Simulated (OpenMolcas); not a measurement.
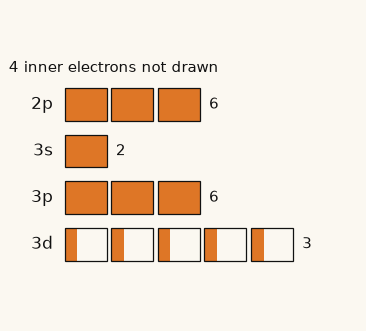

**Figure 1.** The outer shells of the leading configuration of the lowest level: a box for each of the 2l + 1 orbitals, shaded by the share of the shell that is filled, with the electron count at the right.

## Run report: Cr³⁺, multiconfigurational calculation

Cr³⁺, among 4 point charges of −2.5 e at 2.26 Å, square (D4h), whose field is part of the energies. Computed at this level: state-averaged SS-CASPT2, IPEA shift 0.25, imaginary shift 0.1 hartree, closed shells 3s 3p correlated, active space 3 electrons in the shell 3d, basis ANO-RCC-VTZP, DKH2 scalar Hamiltonian, spin-orbit coupling by RASSI with atomic mean-field integrals (OpenMolcas).

### Input
```
&GATEWAY
Coord
1

Cr 0.0 0.0 0.0
Basis=ANO-RCC-VTZP
Group=XYZ
NoMove
AngMom=0.0 0.0 0.0
AMFI
XField
2 Angstrom 0
2.260000 0.000000 0.000000 -2.500000
0.000000 2.260000 0.000000 -2.500000
&SEWARD
&RASSCF
FileOrb=start.orb
Symmetry=1
Spin=4
nActEl=3 0 0
Inactive=3 6
Ras2=5 0
CIRoot=10 10 1
SDav=10
CIMx=300
Iter=120 100
PrWF=0.3
OrbListing=Nothing
MaxOrb=0
>>> COPY $Project.JobIph JOB001
&RASSCF
FileOrb=start.orb
Symmetry=1
Spin=2
nActEl=3 0 0
Inactive=3 6
Ras2=5 0
CIRoot=40 40 1
SDav=40
CIMx=300
Iter=120 100
PrWF=0.3
OrbListing=Nothing
MaxOrb=0
>>> COPY $Project.JobIph JOB002
&RASSI
NrOfJobIphs=2 10 40
1 2 3 4 5 6 7 8 9 10
1 2 3 4 5 6 7 8 9 10 11 12 13 14 15 16 17 18 19 20 21 22 23 24 25 26 27
28 29 30 31 32 33 34 35 36 37 38 39 40
IphNames
JOB001
JOB002
EJob
SpinOrbit
DIPRint=1.0
SOCoupling=1000.0
Subsets=2
Property=9
'ANGMOM' 1 'ANGMOM' 2 'ANGMOM' 3 'MLTPL  1' 1 'MLTPL  1' 2 'MLTPL  1' 3
'AMFI' 1 'AMFI' 2 'AMFI' 3
SOProperty=3
'ANGMOM' 1 'ANGMOM' 2 'ANGMOM' 3
>>> COPY JOB001 $Project.JobIph
&CASPT2
Multistate=10 1 2 3 4 5 6 7 8 9 10
NoMult
Frozen=2 3
IPEA=0.25
Imaginary=0.1
MaxIter=60
WThr=0.0 0.3 0.05
PrWF=0.5
NoMix
>>> COPY JOB002 $Project.JobIph
&CASPT2
Multistate=40 1 2 3 4 5 6 7 8 9 10 11 12 13 14 15 16 17 18 19 20 21 22
23 24 25 26 27 28 29 30 31 32 33 34 35 36 37 38 39 40
NoMult
Frozen=2 3
IPEA=0.25
Imaginary=0.1
MaxIter=60
WThr=0.0 0.3 0.05
PrWF=0.5
NoMix
```

The file start.orb holds starting orbitals from an earlier step. A driver script formed the levels outside the program, from RASSI's spin-orbit matrix and the CASPT2 energies (for multi-state variants, the effective Hamiltonian), averaged over the components of each term or state. The log and the time are those of the CASPT2 step.

Hardware: 1 thread of Arm Neoverse V1, 24 GiB of memory available, shared host.

Run as:
```bash
OMP_NUM_THREADS=1 MOLCAS_MEM=1689 MOLCAS_PROJECT=a pymolcas a.inp > a.log  # once for each step of the input, in one work folder
```

### The program's output (extracts)
```
--- CASPT2 ---
Orbital specifications:
      -----------------------

      Symmetry species                           1   2
                                                ag  au
      Frozen orbitals                            2   3
      Inactive orbitals                          1   3
      Active orbitals                            5   0
      Secondary orbitals                        22  23
      Deleted orbitals                           0   0
      Number of basis functions                 30  29
Type of calculation                        SS-CASPT2
      Fock operator                              state-specific
      IPEA shift                                 0.25
      Real shift                                 0.00
      Imaginary shift                            0.10
      The input orbitals will be transformed to quasi-canonical
Reference energy:       -1054.8234560070
      E2 (Non-variational):      -0.3385090407
      Shift correction:          -0.0000889447
      E2 (Variational):          -0.3385979854
      Total energy:           -1055.1620539924
      Residual norm:              0.0000001460
      Reference weight:           0.95542
      Contributions to the CASPT2 correlation energy
      Active & Virtual Only:         -0.0215438820
      One Inactive Excited:          -0.1540549888
      Two Inactive Excited:          -0.1629101699
Reference energy:       -1054.8234560070
      E2 (Non-variational):      -0.3385090397
      Shift correction:          -0.0000889447
      E2 (Variational):          -0.3385979843
      Total energy:           -1055.1620539913
      Residual norm:              0.0000001460
      Reference weight:           0.95542
      Contributions to the CASPT2 correlation energy
      Active & Virtual Only:         -0.0215438814
      One Inactive Excited:          -0.1540549883
      Two Inactive Excited:          -0.1629101699
::    CASPT2 Root  1     Total energy:  -1055.16205399
::    CASPT2 Root  2     Total energy:  -1055.16205399
::    CASPT2 Root  3     Total energy:  -1055.16000636
::    CASPT2 Root  4     Total energy:  -1055.14847404
::    CASPT2 Root  5     Total energy:  -1055.14331760
::    CASPT2 Root  6     Total energy:  -1055.14331758
::    CASPT2 Root  7     Total energy:  -1055.13615986
::    CASPT2 Root  8     Total energy:  -1055.09239565
::    CASPT2 Root  9     Total energy:  -1055.05176968
::    CASPT2 Root 10     Total energy:  -1055.05176969
--- CASPT2 ---
Orbital specifications:
      -----------------------

      Symmetry species                           1   2
                                                ag  au
      Frozen orbitals                            2   3
      Inactive orbitals                          1   3
      Active orbitals                            5   0
      Secondary orbitals                        22  23
      Deleted orbitals                           0   0
      Number of basis functions                 30  29
Type of calculation                        SS-CASPT2
      Fock operator                              state-specific
      IPEA shift                                 0.25
      Real shift                                 0.00
      Imaginary shift                            0.10
      The input orbitals will be transformed to quasi-canonical
Reference energy:       -1054.7446172132
      E2 (Non-variational):      -0.3511091699
      Shift correction:          -0.0001477291
      E2 (Variational):          -0.3512568990
      Total energy:           -1055.0958741122
      Residual norm:              0.0000000674
      Reference weight:           0.95102
      Contributions to the CASPT2 correlation energy
      Active & Virtual Only:         -0.0300059224
      One Inactive Excited:          -0.1563650505
      Two Inactive Excited:          -0.1647381970
Reference energy:       -1054.7446172132
      E2 (Non-variational):      -0.3511091646
      Shift correction:          -0.0001477281
      E2 (Variational):          -0.3512568927
      Total energy:           -1055.0958741059
      Residual norm:              0.0000000674
      Reference weight:           0.95102
      Contributions to the CASPT2 correlation energy
      Active & Virtual Only:         -0.0300059151
      One Inactive Excited:          -0.1563650525
      Two Inactive Excited:          -0.1647381970
::    CASPT2 Root  1     Total energy:  -1055.09587411
::    CASPT2 Root  2     Total energy:  -1055.09587411
::    CASPT2 Root  3     Total energy:  -1055.09110814
::    CASPT2 Root  4     Total energy:  -1055.09443965
::    CASPT2 Root  5     Total energy:  -1055.09029775
::    CASPT2 Root  6     Total energy:  -1055.08949233
::    CASPT2 Root  7     Total energy:  -1055.08422845
::    CASPT2 Root  8     Total energy:  -1055.08422845
::    CASPT2 Root  9     Total energy:  -1055.08409106
::    CASPT2 Root 10     Total energy:  -1055.08409107
::    CASPT2 Root 11     Total energy:  -1055.08340121
::    CASPT2 Root 12     Total energy:  -1055.07976552
::    CASPT2 Root 13     Total energy:  -1055.07118133
::    CASPT2 Root 14     Total energy:  -1055.07116657
::    CASPT2 Root 15     Total energy:  -1055.07923914
::    CASPT2 Root 16     Total energy:  -1055.07923915
::    CASPT2 Root 17     Total energy:  -1055.06724301
::    CASPT2 Root 18     Total energy:  -1055.05500315
::    CASPT2 Root 19     Total energy:  -1055.05186318
::    CASPT2 Root 20     Total energy:  -1055.05186318
::    CASPT2 Root 21     Total energy:  -1055.04794120
::    CASPT2 Root 22     Total energy:  -1055.03598775
::    CASPT2 Root 23     Total energy:  -1055.04413434
::    CASPT2 Root 24     Total energy:  -1055.04413434
::    CASPT2 Root 25     Total energy:  -1055.02398855
::    CASPT2 Root 26     Total energy:  -1055.01976633
::    CASPT2 Root 27     Total energy:  -1055.00577786
::    CASPT2 Root 28     Total energy:  -1055.00577786
::    CASPT2 Root 29     Total energy:  -1054.98916720
::    CASPT2 Root 30     Total energy:  -1054.98092405
```

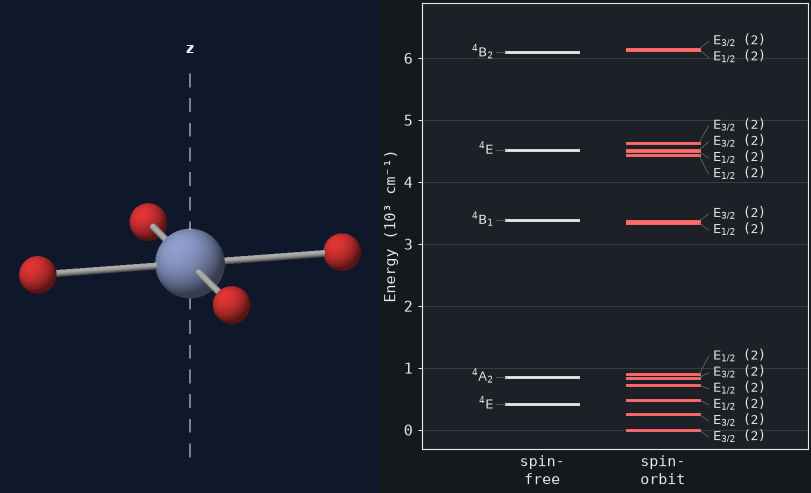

**Figure 2.** Cr³⁺ (3d³) among 4 point charges of −2.5 e at 2.26 Å, arranged as: square (D4h), with its levels. Labels give the representation in O, Td, D4 or D3 as the site allows (double group for half-integer spin) where it could be assigned and, in brackets, the degeneracy; spin-free states, where drawn, share the zero of the spin-orbit levels. The ground level is E₃/₂, a Kramers doublet, 100 % from states of spin multiplicity 4. Its principal g values are 0.31, 0.31 and 0.60. The next level lies at 252 cm⁻¹ (E₃/₂). The lowest spin-free state is ⁴E, from the free-ion F term; of the same spin there follow at 449 cm⁻¹ (⁴A₂), 2,980 cm⁻¹ (⁴B₁) and 4,110 cm⁻¹ (⁴E) above it.

### Key numbers

- outcome: converged
- energy of the lowest spin-free term: −1055.16205 hartree
- energy of the lowest spin-orbit level: −1055.16392 hartree
- CASPT2 correlation energy: −0.3386 hartree
- largest spread among components of a term: 0.0 cm⁻¹
- lowest reference weight: 0.944
- wall time: 7 s

### Notes

Caveats: point charges lack covalency, field too small at true ligand charges.
